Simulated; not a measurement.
# The valence band of EuO as photoemission sees it

Wanted: projected DOS of EuO, weighted into photoemission and X-ray emission spectra, at several levels of theory.

Calculated with an electronic-structure code; DFT, PBE, plane-wave PAW, default files, scalar-relativistic, in the first sound run; inputs show where later runs differ.

### 1. The structure

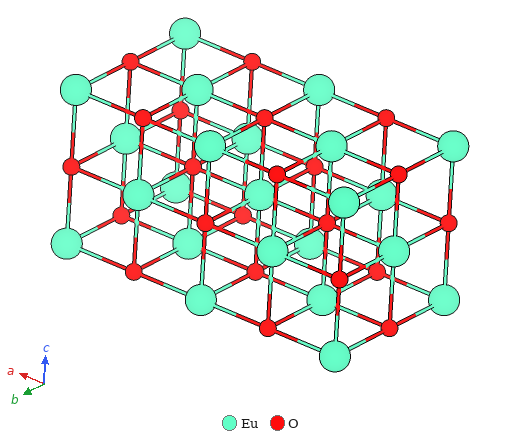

The starting structure, seen from a free direction (europium green, oxygen red). 2×1×1 cells are drawn. This picture shows the conventional cell, with its axes. Some periodic images of atoms are drawn too.

### 2. Self-consistent run, DOS and bands

First the ground state, then the DOS by atom and shell, which the cross sections turn into spectra. The DOS is taken on a denser mesh than the density.

File input.yaml:

```yaml
crystal:
  lattice:
    - [0.0, 2.57195, 2.57195]
    - [2.57195, 0.0, 2.57195]
    - [2.57195, 2.57195, 0.0]
  atoms:
    - { symbol: Eu, position: [0.0, 0.0, 0.0], spin: 7.0 }
    - { symbol: O, position: [0.5, 0.5, 0.5] }
magnetization:
  spin_polarized: true
kpoints:
  mp_grid: { grid: [10, 10, 10] }
  band_path:
    path:
      - [[0.0, 0.0, 0.0], [0.5, 0.0, 0.5], [0.625, 0.25, 0.625]]
      - [[0.375, 0.375, 0.75], [0.0, 0.0, 0.0], [0.5, 0.5, 0.5], [0.5, 0.25, 0.75], [0.5, 0.0, 0.5]]
    npoints: 15
scf:
  occupations: { method: fermi_dirac, width: 0.02 }
  n_extra_bands: 8
hamiltonian:
  xc: pbe
  pseudopotentials: { kind: paw }
output:
  forces: true
  stress: true
  dos:
    projected: true
    de: 0.05
    e_range: [-36, 12]
    nscf_kmesh: { grid: [16, 16, 16] }
  fatbands: true
```

Command:

```
> dft run input.yaml --threads 2 --pin off --max-ram 4096MiB --backend cpu --events-out ev --progress --plain --runs-dir out
```

Numbers of over 12 decimals in the logs are rounded to 6 here.

The program printed:

```text
Eu: projections on atomic orbitals take those of the free atom [Kr 4d10] 4f7 5s2 5p6 5d0 6s2, of charge +0.00 (hamiltonian.pseudopotentials.projection_atoms); the dataset's partial waves leave at most 1.0e-3 of an orbital's norm unspanned inside its sphere
scf.n_extra_bands = 8 over 12 filled bands (N_el = 23.0): the run solves 20 bands
Engine: dft, aarch64-unknown-linux-gnu
Pseudopotentials: kind: paw
Pseudopotential: Eu, paw, valence charge 17, recommended cutoff 420 eV (normal), Eu.paw
Pseudopotential: O, paw, valence charge 6, recommended cutoff 420 eV (normal), O.paw
Functional definition: PBE
  parameter kappa = 0.804
  parameter beta = 0.066725
  exchange = pbe_x(kappa = kappa, mu = beta*pi^2/3)
  correlation = pbe_c(beta = beta)
Crystal: 2 atoms, lattice volume = 34.027 Å³
Basis set: ecut = 420 eV, 645 PW (Γ), exchange–correlation on 50×50×50 points (8 copies of the dense FFT grid, shifted against one another)
Bands: 20, of which v1, the nominal top of the filled ones, is band 12 counted from 1 (11 counted from 0)
Symmetry: 48 space group operations
Space group: Fm-3m (ITA 225), of the structure as read, at distance tolerance 3.2e-5 Å
Magnetic group: BNS 225.116 (UNI 1618), of the structure as read, at distance tolerance 3.2e-5 Å
k-points: 47 of 1000
Non-local potential: Eu, projectors of the file, l = 0: 3, l = 1: 2, l = 2: 2, l = 3: 3
Non-local potential: O, projectors of the file, l = 0: 2, l = 1: 2, l = 2: 1
PAW form: soft (Blöchl's): semilocal exchange-correlation on the pseudo side does not see the compensation charge
PAW one-centre angular grid: Eu, 590 points (default); XC on 64 Gauss nodes
PAW one-centre angular grid: O, 110 points (default); XC on 64 Gauss nodes
Initial density: superposition of atomic densities (chi_scale 0.1, normalization cell)
Starting moments: Σ|m| = 7 μB on 1 of 2 sites
Initial wavefunctions: pseudopotential atomic-orbital guess
Functional: x = pbe(κ = 0.804, μ = 0.219515), c = pbe(β = 0.066725)
SCF iter   1: F=—  HF=-9337.661659 eV  |F-HF|=—  |Δ(HF+E_count)|=         —  Δρ=6.64e-2 (↑6.44e-2 ↓6.64e-2)  dr2=5.88e0  dr2_m=2.41e-1  M=6.810 μB ∫|m|=6.878 μB  β_m=0.30  ethr=3.10e-3  ⟨swp⟩=5.9  Hψ=7810  notcnv=0
Mixer restart at iter 1: flushing history
preconditioner: auto → Kerker (q_TF=auto, 2.556 Å⁻¹)  [metal: Δε(μ)=0.002 eV  Ē_g=13.799 eV  σ=0.020 eV  W_gap=0.03  n_scr=14 (ndim 8)  ℏωp=29.2 eV  f_vac=0.000  D(μ)=5.74/eV (n_scr^D=112)]
spin=Collinear: Kerker preconditioning applied to the charge; magnetization (m = ρ↑ − ρ↓) channel mixes plain (no charge-response kernel on spin).
SCF iter   2: F=—  HF=-9336.724341 eV  |F-HF|=—  |Δ(HF+E_count)|=   9.37e-1  Δρ=3.32e-2 (↑3.32e-2 ↓3.30e-2)  dr2=1.43e0  dr2_m=1.32e-1  M=6.800 μB ∫|m|=6.907 μB  β_m=0.43  ethr=3.10e-3  ⟨swp⟩=2.1  Hψ=4069  notcnv=0  defer=103
SCF iter   3: F=—  HF=-9336.708377 eV  |F-HF|=—  |Δ(HF+E_count)|=   1.60e-2  Δρ=2.00e-2 (↑2.00e-2 ↓1.42e-2)  dr2=1.80e-1  dr2_m=3.40e-2  M=6.813 μB ∫|m|=6.962 μB  β_m=0.71  ethr=3.10e-3  ⟨swp⟩=2.8  Hψ=3714  notcnv=0  defer=110
SCF iter   4: F=—  HF=-9336.946307 eV  |F-HF|=—  |Δ(HF+E_count)|=         —  Δρ=1.07e-2 (↑1.07e-2 ↓4.34e-3)  dr2=6.19e-2  dr2_m=6.43e-3  M=6.930 μB ∫|m|=7.100 μB  β_m=0.71  ethr=7.81e-4  ⟨swp⟩=3.2  Hψ=3987  notcnv=0  defer=111
Mixer restart at iter 4: flushing history
SCF iter   5: F=—  HF=-9336.986810 eV  |F-HF|=—  |Δ(HF+E_count)|=   4.05e-2  Δρ=4.31e-3 (↑4.31e-3 ↓2.45e-3)  dr2=1.60e-2  dr2_m=6.18e-4  M=6.936 μB ∫|m|=7.115 μB  β_m=0.86  ethr=2.69e-4  ⟨swp⟩=2.6  Hψ=3968  notcnv=0  defer=115
SCF iter   6: F=—  HF=-9337.004864 eV  |F-HF|=—  |Δ(HF+E_count)|=   1.81e-2  Δρ=5.95e-3 (↑5.95e-3 ↓1.50e-3)  dr2=1.65e-2  dr2_m=2.29e-3  M=6.972 μB ∫|m|=7.159 μB  β_m=0.76  ethr=6.98e-5  ⟨swp⟩=3.0  Hψ=3596  notcnv=0  defer=115
SCF iter   7: F=—  HF=-9337.009899 eV  |F-HF|=—  |Δ(HF+E_count)|=   5.04e-3  Δρ=1.40e-3 (↑1.40e-3 ↓9.26e-4)  dr2=8.81e-4  dr2_m=9.74e-5  M=6.983 μB ∫|m|=7.173 μB  β_m=0.72  ethr=6.98e-5  ⟨swp⟩=3.0  Hψ=4250  notcnv=0  defer=115
SCF iter   8: F=—  HF=-9337.010083 eV  |F-HF|=—  |Δ(HF+E_count)|=   1.84e-4  Δρ=4.61e-4 (↑4.61e-4 ↓4.41e-4)  dr2=2.09e-4  dr2_m=6.22e-6  M=6.984 μB ∫|m|=7.176 μB  β_m=0.86  ethr=3.83e-6  ⟨swp⟩=2.0  Hψ=3299  notcnv=0  defer=115
SCF iter   9: F=—  HF=-9337.010278 eV  |F-HF|=—  |Δ(HF+E_count)|=   1.95e-4  Δρ=1.45e-4 (↑1.45e-4 ↓1.02e-4)  dr2=1.59e-5  dr2_m=1.08e-6  M=6.984 μB ∫|m|=7.177 μB  β_m=0.93  ethr=9.10e-7  ⟨swp⟩=2.1  Hψ=3337  notcnv=0  defer=116
SCF iter  10: F=—  HF=-9337.008417 eV  |F-HF|=—  |Δ(HF+E_count)|=   1.86e-3  Δρ=5.47e-5 (↑5.47e-5 ↓1.79e-5)  dr2=7.38e-7  dr2_m=2.38e-7  M=6.985 μB ∫|m|=7.178 μB  β_m=0.96  ethr=6.90e-8  ⟨swp⟩=2.0  Hψ=2709  notcnv=0  defer=117
SCF iter  11: F=—  HF=-9337.008418 eV  |F-HF|=—  |Δ(HF+E_count)|=   6.81e-7  Δρ=9.35e-6 (↑9.35e-6 ↓3.16e-6)  dr2=3.29e-8  dr2_m=5.94e-9  M=6.985 μB ∫|m|=7.178 μB  β_m=0.98  ethr=3.21e-9  ⟨swp⟩=2.0  Hψ=2960  notcnv=0  defer=117
SCF iter  12: F=-9337.008418 eV  HF=-9337.008418 eV  |F-HF|=4.25e-8  |Δ(HF+E_count)|=   2.82e-8  Δρ=1.17e-5 (↑1.17e-5 ↓1.69e-6)  dr2=4.50e-8  dr2_m=1.02e-8  M=6.985 μB ∫|m|=7.178 μB  ethr=1.43e-10  ⟨swp⟩=7.9  Hψ=8422  notcnv=0
SCF 1 converged in 12 iterations: F = -9337.008418 eV  dr2 = 4.50e-8
  greatest PAW one-centre occupation: 1.000 electrons in one spin orbital (limit 2), on the Eu atom at site 0 (counted from 0), in its partial waves of l = 0
NSCF: frozen V_eff on 92 k-points
NSCF: frozen V_eff on 145 k-points
SCF converged after 12 iterations
Magnetization: 6.9846 μB (14.9923 up, 8.0077 down)
Absolute magnetization: 7.1778 μB (∫|ρ↑−ρ↓|, with the PAW one-centre terms)
Spin contamination: 0.0147 ħ² per cell (⟨S²⟩ above its minimum at these occupations)
Per-site moments (μB) at R_I (Å): [(6.622959, 1.060929), (-0.079969, 1.060929)]
Free energy (F): -9337.008418 eV
Harris-Foulkes:  -9337.008418 eV  (|F-HF|=4.25e-8)
Internal energy: -9337.006985 eV  (E = F + TS)
E sigma→0 (E₀):  -9337.007701 eV
Entropy (-TS):   -0.001433 eV (-0.717 meV/atom)
Fermi energy:    14.064455 eV
--- Per-component energies (eV) ---
  E_band       = 62.465599
  E_kinetic    = 530.785344
  E_local      = -1948.959672  (includes V_loc(G=0)·N_el)
  E_nonlocal   = 514.516192
  E_hartree    = 759.883906
  E_xc         = -254.427259
  E_vxc        = -301.465971  (∫ρ·V_xc dr)
  E_paw        = -6542.012978  (= ΣΔE_a)
  E_vpaw       = -252.190299  (= ΣTr[D̂ρ^β])
  E_aug_tail   = 0.002401  (compensation charges beyond the density's cutoff)
  E_ewald      = -2396.794917
  E_smearing   = -0.001433  (= −TS)
  E_closure    = -0.000000  (closes the sum)
  Σ components = -9337.008418   (vs F -9337.008418, Δ=0.00e0)
--- Forces (eV/Å), atoms counted from 1 ---
  atom   1  Eu    -0.00000000     0.00000000     0.00000000
  atom   2  O      0.00000000    -0.00000000     0.00000000
  max |Σ_I F_I| component: 4.02e-29 eV/Å
--- Stress (GPa, compression-positive) ---
       -4.100613      -0.000000       0.000000
       -0.000000      -4.100613       0.000000
       -0.000000      -0.000000      -4.100613
  P = ⅓ Tr σ = -4.1006 GPa (-41.006 kbar)
--- Band table (eV; the first three rows and the last of 94) ---
  k-point 0 ↑: bands = [... 8 lower, 13.4108, 13.6837, 13.8187, 13.8187, 13.8187, 14.1205, 14.1205, 14.1205, ... 4 higher]
  k-point 1 ↑: bands = [... 8 lower, 13.3992, 13.7794, 13.7794, 13.8195, 13.9465, 14.0563, 14.0563, 14.2933, ... 4 higher]
  k-point 2 ↑: bands = [... 8 lower, 13.3892, 13.7008, 13.7008, 13.8216, 13.8816, 13.9392, 13.9392, 15.4140, ... 4 higher]
  k-point 46 ↓: bands = [... 8 lower, 15.6310, 17.1464, 18.2575, 18.3009, 18.3785, 18.4611, 18.5010, 18.7763, ... 4 higher]
```

The job ended after 15 s (2 threads of Arm Neoverse N1, shared host; peak memory 0.37 GiB).

This step gave:

```yaml
free_energy: -9337.0084 eV
energy_at_zero_smearing: -9337.0077 eV
smearing_term_ts: 0.001433 eV
fermi_energy: 14.06 eV
magnetization: 6.985 μB
absolute_magnetization: 7.178 μB
site_moments: 6.623, -0.07997 μB
symmetry_operations: 48
pressure: -4.101 GPa
zero_of_energy: Fermi level
share_of_occupied_states_in_no_projected_shell: 0.0014 of the occupied states in the window
dos_at_the_fermi_level: 1.061 states/eV/cell
```

The electronic bands at the labelled points (eV, zero at the Fermi level; # counts the bands kept):

```csv
point,up #8,up #9,up #10,up #11,down #4,down #5,down #6,down #7
Γ,-0.24,0.06,0.06,0.06,0.69,2.77,2.77,2.77
X,-0.36,-0.29,-0.04,-0.04,-0.19,4.08,4.17,4.29
U,-0.34,-0.28,-0.18,0.74,1.24,3.67,4.09,4.22
jump to K,-0.34,-0.28,-0.18,0.74,1.24,3.67,4.09,4.22
Γ,-0.24,0.06,0.06,0.06,0.69,2.77,2.77,2.77
L,-0.28,-0.27,-0.23,2.25,3.08,3.63,4.06,4.06
W,-0.29,-0.28,-0.27,1.89,2.34,2.34,4.22,4.22
X,-0.36,-0.29,-0.04,-0.04,-0.19,4.08,4.17,4.29
```

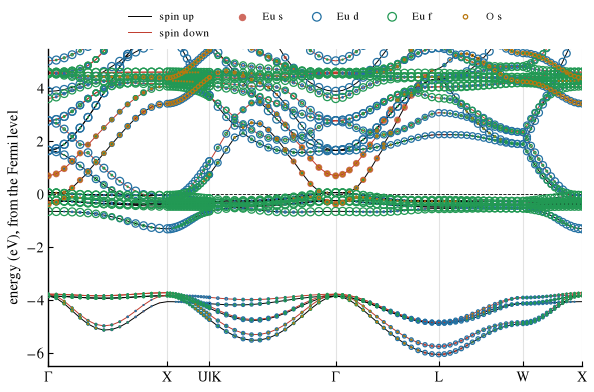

Electronic bands along the path; the two colours are the two spins; dots are coloured as in the legend, and their area grows with the weight.

The DOS has structure finer than the step of the table below, so its rows give means over 2 eV, whole bins alone (the curve runs from -23.0 to 3.48 eV). Peaks (eV: height): total -20.0: 6.10, -17.6: 5.64, -4.1: 5.49, -0.3: 17.6; Eu 4f -0.3: 17.4; O 2p -4.1: 4.55; Eu 5d -17.9: 0.174, -4.7: 0.818, -0.7: 0.423, 2.2: 1.05; Eu 6s -20.9: 0.0542, -19.7: 0.0724, -17.9: 0.0353, -5.1: 0.203.

* holds the states left over by the projection beside any projected weight of its own. DOS against E, zero at the Fermi level; means over each step; 7 of 8 lines; values in states/eV/cell:

```csv
E (eV),total,Eu 4f,O 2p,Eu 5d,Eu 6s,Eu 6p*,O 2s
-22,0.279,4.2e-4,0.00151,0.0177,0.00780,0,0.0484
-20,1.72,0.00204,0.0148,0.0778,0.0356,0,0.268
-18,1.65,0.00316,0.0188,0.0601,0.0126,0,0.382
-16,0.356,0.00110,0.00120,0.00665,7.7e-4,0,0.131
-14,0,0,0,0,0,0,0
-12,0,0,0,0,0,0,0
-10,0,0,0,0,0,0,0
-8,0,0,0,0,0,0,0
-6,0.569,0.00748,0.385,0.113,0.0551,0.00690,0.00185
-4,2.43,0.0562,1.97,0.304,0.0302,0.0611,0.00500
-2,0.0189,0.00354,1.4e-4,0.0152,1.5e-6,4.5e-5,0
0,3.74,3.41,0.0494,0.255,0.0138,0.00789,0.00599
2,1.20,0.103,0.149,0.790,0.0992,0.0281,0.0326
```

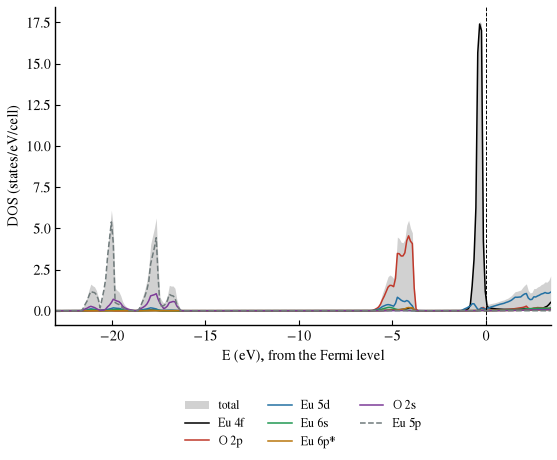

DOS against E.

Sums over each group's atoms; a table of it gives point samples, which can step over narrow peaks. Table of DOS of the group by E, zero at the Fermi level; values in states/eV:

```
E (eV)  Eu1: Eu 4f  O2: O 2p  Eu1: Eu 5d  Eu1: Eu 6s  O2: O 2s  Eu1: Eu 5p
   -22           0         0           0           0         0           0
   -20     0.00560    0.0281       0.146      0.0528     0.557        4.64
   -18     0.00509    0.0482       0.150      0.0303     0.705        2.16
   -16           0         0           0           0         0           0
   -14           0         0           0           0         0           0
   -12           0         0           0           0         0           0
   -10           0         0           0           0         0           0
    -8           0         0           0           0         0           0
    -6      2.2e-4    0.0463      0.0260     0.00936    1.3e-4           0
    -4       0.172      4.18       0.383     0.00885   0.00460           0
    -2           0         0           0           0         0           0
     0        1.95    0.0824       0.115     0.00445   0.00322           0
     2       0.121     0.207       0.958      0.0982    0.0286           0
```

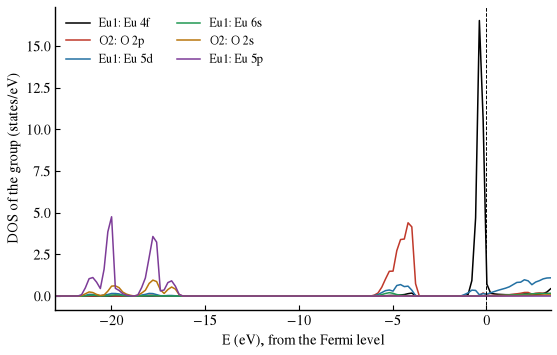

DOS of the group, plotted against E.

Simulated valence spectra by photon energy, shown to 13 eV, since a deeper line would dwarf them at some energies; the 100 % can be that line's tail at the edge; this run's widths, added to any smearing of the DOS itself: Gaussian 0.15 eV, Lorentzian 0.1 eV plus 0.03 an eV of depth. The intensity by binding energy, zero at the Fermi level; values in % of the maximum within 13 eV:

```
binding energy (eV)  21.2 eV  60 eV  400 eV  1486.7 eV  8047.8 eV
                 -1    0.412  0.591   0.500      0.514      0.920
                  0     9.54   18.2    17.3       17.4       18.5
                  1     5.58   3.95    3.45       3.77       6.56
                  2     1.10  0.790   0.362      0.385       1.03
                  3     2.97   1.57   0.197      0.222       1.09
                  4     87.5   44.0    2.21       2.20       9.20
                  5     49.9   23.4    1.05       1.44       11.7
                  6     5.73   2.56   0.141      0.246       2.58
                  7     1.03  0.523  0.0477     0.0888       1.31
                  8    0.482  0.269  0.0331     0.0761       1.40
                  9    0.283  0.181  0.0277     0.0780       1.64
                 10    0.187  0.144  0.0260     0.0879       2.02
                 11    0.133  0.131  0.0270      0.106       2.58
                 12        -  0.137  0.0309      0.137       3.45
```

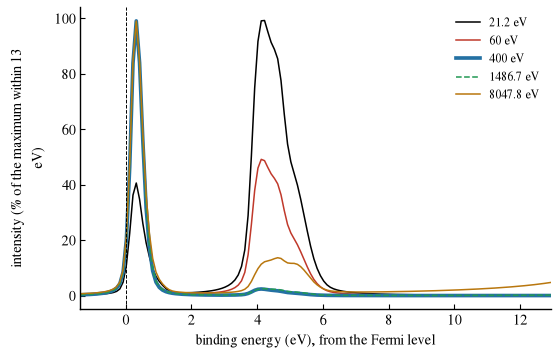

Intensity against binding energy.

Maxima picked by a test of local sharpness, so broad peaks and shoulders can be missing; peaks within 0.45 eV of a curve's cut are left out. Valence peaks, by row:

| photon energy (eV) | binding energy (eV) | height (% of the maximum within 13 eV) | main shell | its share (%) |
| --- | --- | --- | --- | --- |
| 21.2 | 4.15 | 100 | O 2p | 89.05 |
| 21.2 | 0.3 | 41.25 | Eu 4f | 87.21 |
| 60 | 20.05 | 8.745 | Eu 5p | 68.4 |
| 60 | 17.75 | 10.5 | Eu 5p | 55.5 |
| 60 | 4.15 | 49.46 | O 2p | 96.1 |
| 60 | 0.3 | 100 | Eu 4f | 98.35 |
| 400 | 0.3 | 100 | Eu 4f | 99.91 |
| 1487 | 20.1 | 15.38 | Eu 5p | 90.21 |
| 1487 | 17.75 | 16.08 | Eu 5p | 83.48 |
| 1487 | 0.3 | 100 | Eu 4f | 99.66 |
| 8048 | 20.1 | 439 | Eu 5p | 97.03 |
| 8048 | 17.75 | 434.2 | Eu 5p | 94.91 |
| 8048 | 4.65 | 13.71 | Eu 5d | 66.22 |
| 8048 | 0.3 | 100 | Eu 4f | 96.86 |

The intensity, O K has structure finer than the step of the table below, so its rows give means over 2 eV, whole bins alone (the curve runs from -23.0 to 1.38 eV). Peaks (eV: height): -4.3: 99.9.

Shapes are the site's partial DOS without matrix elements, which overweights lines from ligand s bands. Table of intensity, O K by emission energy less the core level's binding energy, zero at the Fermi level; means over each step:

```csv
emission energy less the core level's binding energy (eV),"intensity, O K (% of the unpolarised maximum)"
-22,0.151
-20,0.481
-18,0.603
-16,0.171
-14,0.107
-12,0.156
-10,0.291
-8,0.824
-6,18.8
-4,62.7
-2,2.12
0,1.36
```

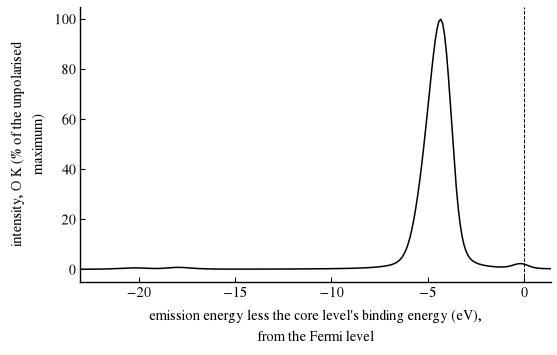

Intensity, O K, plotted against emission energy less the core level's binding energy.

Shapes are the site's partial DOS without matrix elements, which overweights lines from ligand s bands. Emission peaks, by row:

```
line  energy (eV)  height (%)
 O K        -4.35         100
```

The spectra weight each projected shell by its atomic cross section (Dirac–Hartree–Slater) and angular factor, for linear light with the analyser at 10° from the polarisation. Broadening, on top of any smearing of the DOS itself: a Gaussian of 0.15 eV and a Lorentzian of 0.1 eV plus 0.03 times the binding energy (full widths), Fermi edge at 300 K. Curves are cut 10 eV under the photon energy, above any shell that the free atom's threshold puts out of reach, or at the lower edge of the window: 11.2 eV at 21.2 eV, 23.1 eV at 60 eV, 23.1 eV at 400 eV, 23.1 eV at 1486.7 eV and 23.1 eV at 8047.8 eV. A star in tables and legends marks shells that hold the states left over by the projection (0.1 % of the filled ones), a stand-in for orbitals that the files don't project on. Dipole terms alone, which is rough above 3 keV; no background, satellites or final-state effects.

How the area divides among the shells (%):

```csv
shell,21.2 eV,60 eV,400 eV,1486.7 eV,8047.8 eV
Eu 5p,0.0,12.6,7.8,41.3,90.2
Eu 5d,14.9,1.9,0.6,2.8,1.5
Eu 4f,11.0,33.1,82.4,47.9,3.3
O 2s,0.0,8.4,6.2,7.1,4.2
O 2p,74.0,43.9,3.0,0.7,0.1
```

Cross sections used, in Mb an electron:

```
shell  21.2 eV  60 eV  400 eV  1486.7 eV  8047.8 eV
Eu 5p        -   0.22   0.011     0.0017     5.3e-5
Eu 5d      2.6   0.12  0.0043     5.5e-4     4.7e-6
Eu 4f     0.21   0.78    0.12     0.0022     2.6e-6
 O 2s        -   0.41   0.023     9.4e-4     7.3e-6
 O 2p      2.7   0.89  0.0053     6.3e-5     9.4e-8
```

At this lattice the functional leaves a pressure of -4.1 GPa, which narrows the bands against the functional's own equilibrium. At the Fermi level the DOS is 1.06 states/eV a cell, and on the broadened curves Eu 4f holds 83 % of the total there.

(Continued in part 2 of 3.)

[Logs are printed without paths, hosts, clocks, repeated set-up lines and the standing remarks that a program may print on its own settings, such as how far it seeks lower states.]

[Hosts, paths, dates, database ids (printed as entryN), source tags and the programs' standing remarks are cut or masked in the printed files.]

[Maps of the electrostatic potential energy from the program leave out the sawtooth potential of an applied field or a dipole correction, so their vacuum need not be flat; work functions include it.]

[Peak lists hold at most the 14 tallest peaks of each spectrum; further lines can be left out.]
